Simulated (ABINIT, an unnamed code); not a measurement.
Two runs on SrTiO3 (Tausonite).

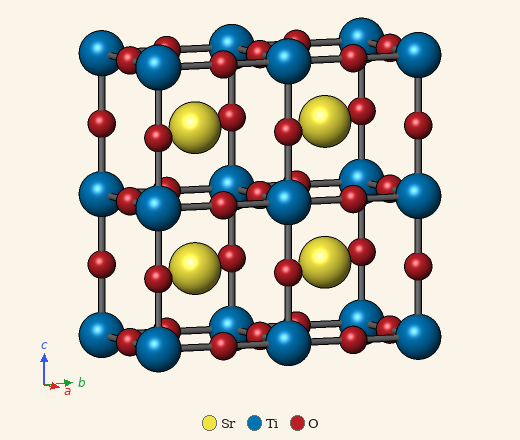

The structure (strontium yellow, titanium blue, oxygen red). 1×2×2 cells are drawn. Some periodic images of atoms are drawn too.

```
Sr Ti O
1.0
     3.90528    0.00000    0.00000
     0.00000    3.90528    0.00000
     0.00000    0.00000    3.90528
Sr Ti O
1 1 3
Direct
  0.50000 0.50000 0.50000
  0.00000 0.00000 0.00000
  0.50000 0.00000 0.00000
  0.00000 0.50000 0.00000
  0.00000 0.00000 0.50000
```

The cell and positions come from the Crystallography Open Database and are kept as given unless a step says otherwise.

The first (ABINIT, G0W0 on PBE, norm-conserving files, 4×4×4 mesh, 238 bands, screening to 212.2 eV, Godby-Needs plasmon pole) moved the gap on the mesh from 1.91 eV to 3.48 eV.

Question: What gap does the second give (unnamed code, G0W0 on PBE, norm-conserving files, 4×4×4 mesh, 238 bands, screening to 212.25 eV, Godby-Needs plasmon pole)?

3.46 eV, that is −0.02 eV from the first. The unnamed code solves the quasiparticle equation, where the first program linearises it; linearised, the unnamed code gives 3.472 eV. The starting gaps are 1.908 eV and 1.890 eV, so the corrections differ by −0.001 eV. No run here separates the causes.

In the G0W0 run levels were corrected at 2 k points alone, so a gap called «on the mesh» is the least over those, and an edge elsewhere would be missed.

The 4×4×4 mesh is coarse for this cell (its supercell is 16 Å along the shortest edge). The RPA ε∞ on it, from the PBE start, is 6.43; such meshes misread the long-range screening, most where the gap is narrow.

Wall times in the study that this comes from, which may hold more runs than are used here (PBE, SrTiO3, 5 atoms), on shared hosts:

| program | run | k-mesh | cutoff | bands | empty bands | screening cutoff | frequencies | hardware | wall time |
| --- | --- | --- | --- | --- | --- | --- | --- | --- | --- |
| unnamed code | G0W0 | 4×4×4 | 1034 eV | – | 218 | 212.2 eV | plasmon pole | 8 threads of Arm Neoverse N1 | 32 s |

Each time is that of one step. Some steps read the files of earlier runs, which need not all be listed here.

[Paths, hosts, dates, memory and timing lines, banners, echoed tables and standing remarks are left out of the program output.]

[Logs are printed without paths, hosts, clocks, repeated set-up lines and the standing remarks that a program may print on its own settings, such as how far it seeks lower states.]

[Runs of the session that timed out or met a known fault of the program may be left out.]

[Hosts, paths, dates, database ids (printed as entryN), source tags and the programs' standing remarks are cut or masked in the printed files.]

[G0W0 gaps are taken among the corrected bands and points alone; a level outside them can change the order at an edge.]

[Where the unnamed code stands beside ABINIT at settings called matched, ABINIT's density can come from a denser mesh and the files from another edition; pairs whose starting gaps differed by over 0.03 eV were left out, so agreement reads better than it is.]
